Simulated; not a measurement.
**Quasiparticle gap of InSe (layers cut from the bulk crystal)**

Aim: the quasiparticle gap of InSe (layers cut from the bulk crystal), starting from PBE.

Main program and level: unnamed code; PBE, then G0W0 on it, plane waves, PAW.

### Step 1. Starting point

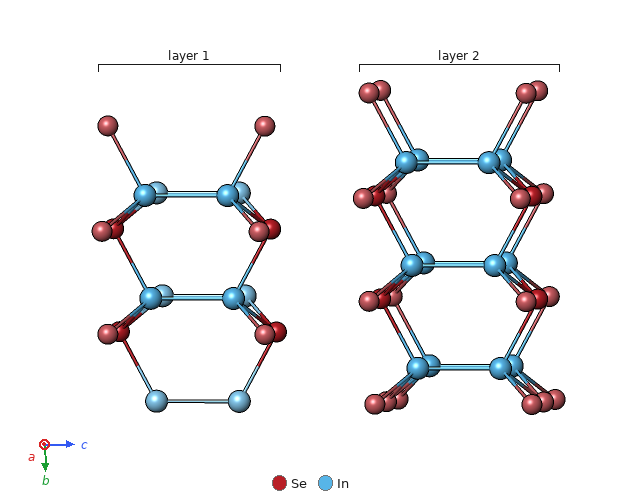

The cell as given, from the side, with the c axis across the page (selenium red, indium blue). 1×2×1 cells are drawn. Some periodic images of atoms are drawn too.

The cell holds 8 atoms: 4 Se and 4 In. Cell: a = 4.047 Å, b = 4.047 Å, c = 55.900 Å, α = 90.0°, β = 90.0°, γ = 120.0°. It derives from InSe. Regions: layer 1, 4 atoms (2 Se and 2 In); layer 2, 4 atoms (2 Se and 2 In). Vacuum lies along c.

The start is a generated structure, not a measured one. At the settings of the band run the largest force is still 0.08 eV/Å. The default PAW set here is soft_2. Its files were made with PBE. The Coulomb interaction is cut off across the vacuum.

### Step 2. Relaxing the structure

A relaxation at this level of theory: leftover forces would pass straight into the levels.

This step: DFT, PBE-D3(BJ), plane waves, PAW.

Input file input.yaml:

```yaml
crystal:
  lattice:
    - [4.0473293151, 0.0, 0.0]
    - [-2.0236646575, 3.5050900044, 0.0]
    - [0.0, 0.0, 55.9]
  atoms:
    - { symbol: Se, position: [0.33333333, 0.66666666, 0.3717922884] }
    - { symbol: In, position: [0.66666667, 0.33333334, 0.3942716157] }
    - { symbol: In, position: [0.66666667, 0.33333334, 0.4442557998] }
    - { symbol: Se, position: [0.33333333, 0.66666666, 0.4667351272] }
    - { symbol: Se, position: [0.66666667, 0.33333334, 0.5332546737] }
    - { symbol: In, position: [0.0, 0.0, 0.5557380696] }
    - { symbol: In, position: [0.0, 0.0, 0.6057243157] }
    - { symbol: Se, position: [0.66666667, 0.33333334, 0.6282077116] }
  periodic: [true, true, false]
kpoints:
  mp_grid: { grid: [6, 6, 1] }
hamiltonian:
  xc: pbe
  dispersion: d3bj
scf:
  occupations: { method: fermi_dirac, width: 0.02 }
relax:
  f_tol: 0.01
  max_steps: 100
  cell: {}
```

On the command line:

```sh
dft run input.yaml --threads 3 --pin off --max-ram 92160MiB --backend cuda --events-out ev --progress --plain --runs-dir out --devices 1 --max-vram 13GiB
```

Numbers of over 12 decimals in the logs are rounded to 6 here.

The log of the run:

```text
GPUs: using 1 of 1 available (devices: 1).
Engine: dft, x86_64-unknown-linux-gnu
Pseudopotentials: kind: paw
Pseudopotential: Se, paw, valence charge 16, recommended cutoff 420 eV (normal), Se.paw
Pseudopotential: In, paw, valence charge 13, recommended cutoff 420 eV (normal), In.paw
Functional definition: PBE
  parameter kappa = 0.804
  parameter beta = 0.066725
  exchange = pbe_x(kappa = kappa, mu = beta*pi^2/3)
  correlation = pbe_c(beta = beta)
device memory: the entry about to start is reckoned to put 5.7 GiB on a device that reports 53.3 GiB free (of which the cap on the GPU budget leaves the run 13.0 GiB)
GPU FFT provider: cuFFT
GPU libraries: cuBLAS 13.8.2, cuFFT 12.4.0, cuSOLVER 12.3.4
Crystal: 8 atoms, lattice volume = 793.012 Å³
Basis set: ecut = 420 eV, 15547 PW (Γ), exchange–correlation on 60×60×750 points (8 copies of the dense FFT grid, shifted against one another)
Bands: 70, of which v1, the nominal top of the filled ones, is band 58 counted from 1 (57 counted from 0)
Symmetry: 6 space group operations
Space group: P3m1 (ITA 156), of the structure as read, at distance tolerance 9.3e-5 Å
k-points: 7 of 36 (time reversal used)
Non-local potential: Se, projectors of the file, l = 0: 2, l = 1: 2, l = 2: 3, l = 3: 1
Non-local potential: In, projectors of the file, l = 0: 2, l = 1: 2, l = 2: 2, l = 3: 2
PAW form: soft (Blöchl's): semilocal exchange-correlation on the pseudo side does not see the compensation charge
PAW one-centre angular grid: Se, 590 points (default); XC on 64 Gauss nodes
PAW one-centre angular grid: In, 590 points (default); XC on 64 Gauss nodes
Initial density: superposition of atomic densities (neutral atoms: chi_scale 0, normalization atom), corrected by the library's trained network
Initial wavefunctions: pseudopotential atomic-orbital guess
GPU buffer pool allocated for 337500 grid points (all kernels)
GPU transforms: local potential and band sums: pruned to the plane-wave sphere, on 27×27×375
Functional: x = pbe(κ = 0.804, μ = 0.219515), c = pbe(β = 0.066725)
SCF iter   1: F=—  HF=-44273.806527 eV  |F-HF|=—  |Δ(HF+E_count)|=         —  Δρ=1.13e-3  dr2=4.27e-2  ethr=1.77e-3  ⟨swp⟩=11.1  Hψ=2474  notcnv=0  defer=5
preconditioner: auto → Resta (q_TF=auto, 1.980 Å⁻¹)  ε∞=1.7  [insulator: Δε(μ)=1.179 eV  Ē_g=13.857 eV  σ=0.020 eV  W_gap=1.00  n_scr=124 (ndim 8)  ℏωp=11.5 eV  f_vac=0.686  D(μ)=0.00/eV (n_scr^D=0)  ε∞_Penn≈1.7  vacuum switching on, ρ_ref=1.4e-2 e/Å³]
SCF iter   2: F=—  HF=-44273.813133 eV  |F-HF|=—  |Δ(HF+E_count)|=   6.61e-3  Δρ=9.91e-4  dr2=1.09e-1  ethr=3.68e-5  ⟨swp⟩=3.9  Hψ=1002  notcnv=0  defer=52
SCF iter   3: F=—  HF=-44273.802766 eV  |F-HF|=—  |Δ(HF+E_count)|=   1.04e-2  Δρ=3.74e-4  dr2=8.27e-3  ethr=3.68e-5  ⟨swp⟩=2.9  Hψ=547  notcnv=0  defer=52
SCF iter   4: F=—  HF=-44273.802448 eV  |F-HF|=—  |Δ(HF+E_count)|=   3.18e-4  Δρ=1.90e-4  dr2=4.78e-4  ethr=7.13e-6  ⟨swp⟩=2.9  Hψ=596  notcnv=0  defer=52
SCF iter   5: F=—  HF=-44273.802209 eV  |F-HF|=—  |Δ(HF+E_count)|=   2.39e-4  Δρ=8.31e-5  dr2=1.07e-4  ethr=4.12e-7  ⟨swp⟩=3.1  Hψ=781  notcnv=0  defer=52
SCF iter   6: F=—  HF=-44273.802249 eV  |F-HF|=—  |Δ(HF+E_count)|=   4.04e-5  Δρ=4.93e-5  dr2=2.44e-4  ethr=9.22e-8  ⟨swp⟩=2.7  Hψ=831  notcnv=0  defer=52
SCF iter   7: F=—  HF=-44273.802238 eV  |F-HF|=—  |Δ(HF+E_count)|=   1.05e-5  Δρ=1.71e-5  dr2=9.39e-6  ethr=9.22e-8  ⟨swp⟩=2.4  Hψ=536  notcnv=0  defer=52
SCF iter   8: F=—  HF=-44273.802673 eV  |F-HF|=—  |Δ(HF+E_count)|=   4.35e-4  Δρ=9.14e-6  dr2=7.61e-7  ethr=8.10e-9  ⟨swp⟩=2.6  Hψ=716  notcnv=0  defer=52
SCF iter   9: F=—  HF=-44273.802674 eV  |F-HF|=—  |Δ(HF+E_count)|=   8.99e-7  Δρ=3.58e-6  dr2=1.68e-7  ethr=6.56e-10  ⟨swp⟩=3.1  Hψ=808  notcnv=0  defer=52
SCF iter  10: F=-44273.802674 eV  HF=-44273.802674 eV  |F-HF|=1.07e-8  |Δ(HF+E_count)|=   2.64e-9  Δρ=1.44e-6  dr2=3.17e-8  ethr=8.62e-11  ⟨swp⟩=5.7  Hψ=1829  notcnv=0
SCF 1 converged in 10 iterations: F = -44273.802674 eV  dr2 = 3.17e-8
  greatest PAW one-centre occupation: 1.000 electrons in one spin orbital (limit 2), on the Se atom at site 4 (counted from 0), in its partial waves of l = 2
relax step   1: F+E_penalty+E_count = -44273.80267419 eV  Δ(F+E_penalty+E_count) = +0.000e0 eV  max|allowed force component| = 2.459e-1 eV/Å  Δτ_max = 0.0000 Å  P = +0.152 N/m  Ω = 793.012 Å³  fix = [c, alpha, beta]  reactions: c +0.000 N/m  (10 SCF iters, dr2 threshold 1.00e-7 eV, accepted)
[... from here on, the SCF cycles and remarks between the steps are left out ...]
relax step   2: F+E_penalty+E_count = -44273.81674509 eV  Δ(F+E_penalty+E_count) = -1.407e-2 eV  max|allowed force component| = 2.942e-1 eV/Å  Δτ_max = 0.1912 Å  P = -1.290 N/m  Ω = 782.603 Å³  energy of the carried Pulay correction = +5.796e-4 eV  fix = [c, alpha, beta]  reactions: c -0.000 N/m  (9 SCF iters, dr2 threshold 8.00e-7 eV, accepted)
relax step   3: F+E_penalty+E_count = -44273.86765619 eV  Δ(F+E_penalty+E_count) = -5.091e-2 eV  max|allowed force component| = 6.096e-2 eV/Å  Δτ_max = 0.1939 Å  P = -0.254 N/m  Ω = 784.770 Å³  energy of the carried Pulay correction = +4.579e-4 eV  fix = [c, alpha, beta]  reactions: c -0.000 N/m  (9 SCF iters, dr2 threshold 8.00e-7 eV, accepted)
relax step   4: F+E_penalty+E_count = -44273.87211272 eV  Δ(F+E_penalty+E_count) = -4.457e-3 eV  max|allowed force component| = 7.495e-2 eV/Å  Δτ_max = 0.1951 Å  P = +0.272 N/m  Ω = 785.153 Å³  energy of the carried Pulay correction = +4.364e-4 eV  fix = [c, alpha, beta]  reactions: c +0.000 N/m  (10 SCF iters, dr2 threshold 2.32e-7 eV, accepted)
relax step   5: F+E_penalty+E_count = -44273.87544546 eV  Δ(F+E_penalty+E_count) = -3.333e-3 eV  max|allowed force component| = 1.229e-2 eV/Å  Δτ_max = 0.0423 Å  P = -0.229 N/m  Ω = 791.494 Å³  energy of the carried Pulay correction = +8.369e-5 eV  fix = [c, alpha, beta]  reactions: c -0.000 N/m  (9 SCF iters, dr2 threshold 3.51e-7 eV, accepted)
relax step   6: F+E_penalty+E_count = -44273.87682287 eV  Δ(F+E_penalty+E_count) = -1.377e-3 eV  max|allowed force component| = 3.210e-3 eV/Å  Δτ_max = 0.0289 Å  P = -0.019 N/m  Ω = 788.150 Å³  energy of the carried Pulay correction = +2.691e-4 eV  fix = [c, alpha, beta]  reactions: c -0.000 N/m  (10 SCF iters, dr2 threshold 2.22e-8 eV, accepted)
relax step   7: F+E_penalty+E_count = -44273.87697653 eV  Δ(F+E_penalty+E_count) = -1.537e-4 eV  max|allowed force component| = 2.297e-3 eV/Å  Δτ_max = 0.0138 Å  P = +0.003 N/m  Ω = 787.510 Å³  energy of the carried Pulay correction = +3.047e-4 eV  fix = [c, alpha, beta]  reactions: c +0.000 N/m  (12 SCF iters, accepted)
relax step   8: F+E_penalty+E_count = -44273.87664710 eV  Δ(F+E_penalty+E_count) = +3.294e-4 eV  max|allowed force component| = 2.320e-3 eV/Å  Δτ_max = 0.0000 Å  P = +0.003 N/m  Ω = 787.510 Å³  fix = [c, alpha, beta]  reactions: c +0.000 N/m  stress off target by 2.77e-3 N/m on what of the cell is left free  SCF on the basis re-selected at this cell (its energy is not comparable with the rows above)  (8 SCF iters)
basis re-selected at this cell: Δ(F+E_penalty+E_count) = +3.294e-4 eV, ΔP = -0.000 N/m vs the last step (what re-selecting the basis moved, of the pressure what is left beyond the Pulay correction that the steps carried, after the strain that the cell walked since its last selection, with what the two solves' SCF thresholds leave and, on support functions, any second-order correction that the steps lacked; it is no measure of the basis error at this ecutwfc). The dense FFT grid was sized anew with the basis: this SCF ran on 27×27×375 points, the steps before it on 30×30×375, so part of this shift can come from that change (see relax.cell in the input reference). [rest of the remark cut]
SCF converged after 8 iterations
Free energy (F): -44273.876647 eV
Harris-Foulkes:  -44273.876647 eV  (|F-HF|=5.82e-11)
Internal energy: -44273.876647 eV  (E = F + TS)
E sigma→0 (E₀):  -44273.876647 eV
Fermi energy:    -5.117679 eV
--- Per-component energies (eV) ---
  E_band       = -3271.832108
  E_kinetic    = 1444.192974
  E_local      = -752139.387873  (includes V_loc(G=0)·N_el)
  E_nonlocal   = -914.110592
  E_hartree    = 374732.122730
  E_xc         = -1276.810352
  E_vxc        = -788.111490  (∫ρ·V_xc dr)
  E_paw        = -24265.530738  (= ΣΔE_a)
  E_vpaw       = -338.658152  (= ΣTr[D̂ρ^β])
  E_aug_tail   = -0.002304  (compensation charges beyond the density's cutoff)
  E_ewald      = 358147.724911
  E_disp       = -2.075404  (pairwise vdW)
  E_smearing   = -0.000000  (= −TS)
  E_closure    = 0.000000  (closes the sum)
  Σ components = -44273.876647   (vs F -44273.876647, Δ=0.00e0)
--- Forces (eV/Å), atoms counted from 1 ---
  atom   1  Se     0.00000000    -0.00000000     0.00004984
  atom   2  In     0.00000000     0.00000000     0.00216939
  atom   3  In     0.00000000     0.00000000    -0.00202184
  atom   4  Se     0.00000000    -0.00000000    -0.00118587
  atom   5  Se     0.00000000    -0.00000000     0.00135849
  atom   6  In     0.00000000     0.00000000     0.00196058
  atom   7  In     0.00000000     0.00000000    -0.00231982
  atom   8  Se    -0.00000000    -0.00000000    -0.00001081
  max |Σ_I F_I| component: 4.74e-8 eV/Å
--- 2D stress c σ (N/m, compression-positive) ---
        0.002771      -0.000000      -0.000000
       -0.000000       0.002771       0.000000
       -0.000000       0.000000       0.000000
  P = ½ c Tr σ = 0.0028 N/m
--- Band table (eV; the first three rows and the last of 7) ---
  k-point 0: bands = [... 54 lower, -6.4079, -6.3560, -6.3560, -5.6916, -4.5949, -3.8822, -3.1678, -3.0948, ... 8 higher]
  k-point 1: bands = [... 54 lower, -6.6898, -6.6010, -6.1434, -5.6779, -3.5630, -3.3198, -2.5210, -2.4395, ... 8 higher]
  k-point 2: bands = [... 54 lower, -7.1650, -7.0431, -6.4198, -6.2626, -3.6529, -3.5204, -3.3305, -3.1618, ... 8 higher]
  k-point 6: bands = [... 54 lower, -7.3823, -7.2604, -7.0697, -6.9050, -3.4911, -3.4042, -2.9003, -2.8606, ... 8 higher]
  ° read free of the cell's end (the report's vacuum.weakly_bound_levels)
--- Relaxed structure (7 steps of the walk, 7 accepted, 1 SCFs on fresh bases) ---
  F+E_penalty+E_count = -44273.87664710 eV   max|allowed force component| = 2.320e-3 eV/Å   (the final SCF, on the basis selected at the relaxed cell)
  cell:  # Å, volume = 787.5102 Å³
    - [4.033266, -2.8767159483504613e-11, 0]
    - [-2.016633, 3.492911, 0]
    - [0, 0, 55.9]
  atoms:
    - { symbol: Se, position: [0.333333, 0.666667, 0.377502] }
    - { symbol: In, position: [0.666667, 0.333333, 0.400594] }
    - { symbol: In, position: [0.666667, 0.333333, 0.450590] }
    - { symbol: Se, position: [0.333333, 0.666667, 0.473613] }
    - { symbol: Se, position: [0.666667, 0.333333, 0.526405] }
    - { symbol: In, position: [1.0166708059331618e-17, -9.251858607554758e-18, 0.549398] }
    - { symbol: In, position: [1.0183467096212638e-17, -9.251858607554655e-18, 0.599392] }
    - { symbol: Se, position: [0.666667, 0.333333, 0.622486] }
```

Elapsed: 28 s, on 1 × NVIDIA H100 80GB HBM3 (shared by 6 runs) with 3 threads of AMD EPYC 7R13 (Zen 3), shared host; peak memory 1.2 GiB; 27 s of CPU time.

Relaxation path:

```csv
step,energy less that of the first step (eV),largest force component (eV/Å),volume (Å³)
1,0.0000,0.2459,793.01
2,-0.0141,0.2942,782.60
3,-0.0650,0.0610,784.77
4,-0.0694,0.0750,785.15
5,-0.0728,0.0123,791.49
6,-0.0741,0.0032,788.15
7,-0.0743,0.0023,787.51
8*,-0.0740,0.0023,787.51
```

Relaxation steps marked * repeat the geometry before them on a plane-wave basis chosen anew for their cell, so energy and pressure can jump there.

Forces are held to the 6 operations that the run works with; a distortion that breaks them can't arise in this run.

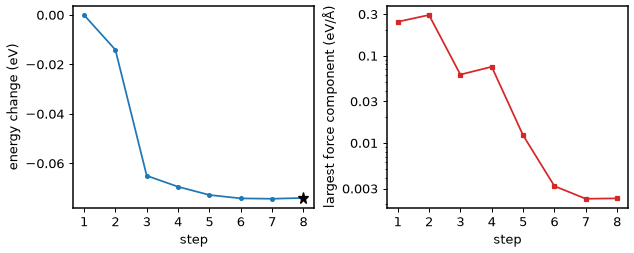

Energy and largest force along the relaxation. Stars mark steps on a basis chosen anew.

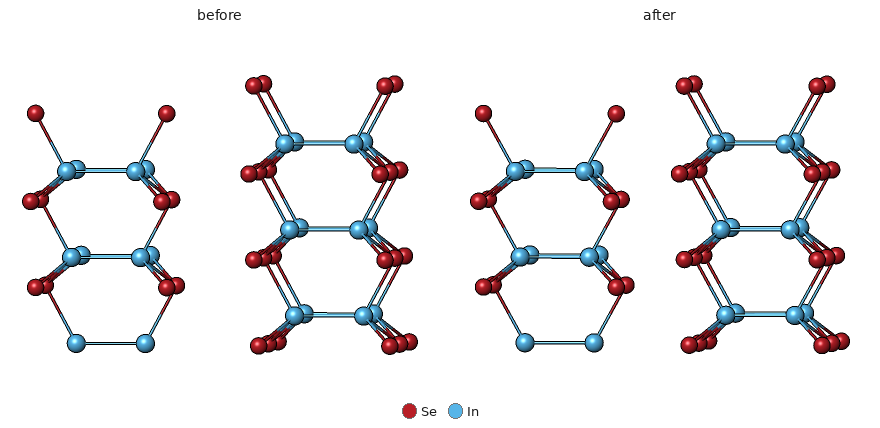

Before and after, at one scale.

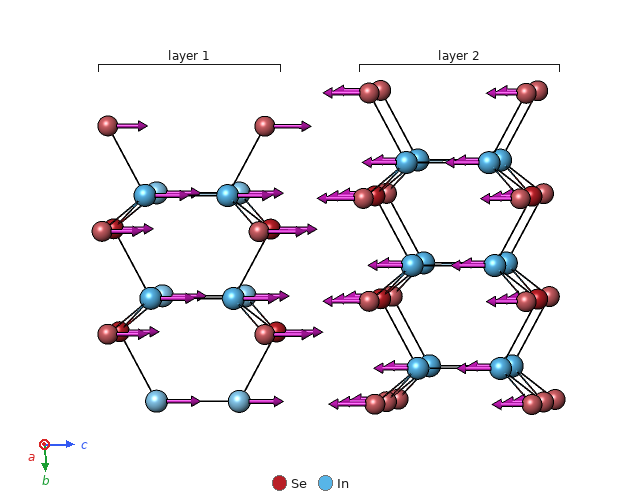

Displacements in the relaxation, exaggerated, measured against the changing cell; the longest in the cell stands for 0.38 Å. 1×2×1 cells are drawn. Some periodic images of atoms are drawn too.

```csv
cell as run,before,after,change
a (Å),4.047,4.033,-0.3 %
b (Å),4.047,4.033,-0.3 %
```

The atoms that moved most (Å, along periodic axes as changes of fractional coordinates times the final cell, across vacuum about the mean position):

```csv
atom,dx,dy,dz,length
Se4,0.000,0.000,0.384,0.384
Se5,0.000,0.000,-0.383,0.383
In6,0.000,0.000,-0.354,0.354
In3,0.000,0.000,0.354,0.354
In7,0.000,0.000,-0.354,0.354
In2,0.000,0.000,0.353,0.353
Se8,0.000,0.000,-0.320,0.320
Se1,0.000,0.000,0.319,0.319
```

(Continued in part 2 of 2.)

[Paths, hosts, dates, memory and timing lines, banners, echoed tables and standing remarks are left out of the program output.]

[Logs are printed without paths, hosts, clocks, repeated set-up lines and the standing remarks that a program may print on its own settings, such as how far it seeks lower states.]

[Runs of the session that timed out or met a known fault of the program may be left out.]

[Cells called generated may have been cut or substituted from an entry of the Crystallography Open Database or the Materials Project.]

[Hosts, paths, dates, database ids (printed as entryN), source tags and the programs' standing remarks are cut or masked in the printed files.]
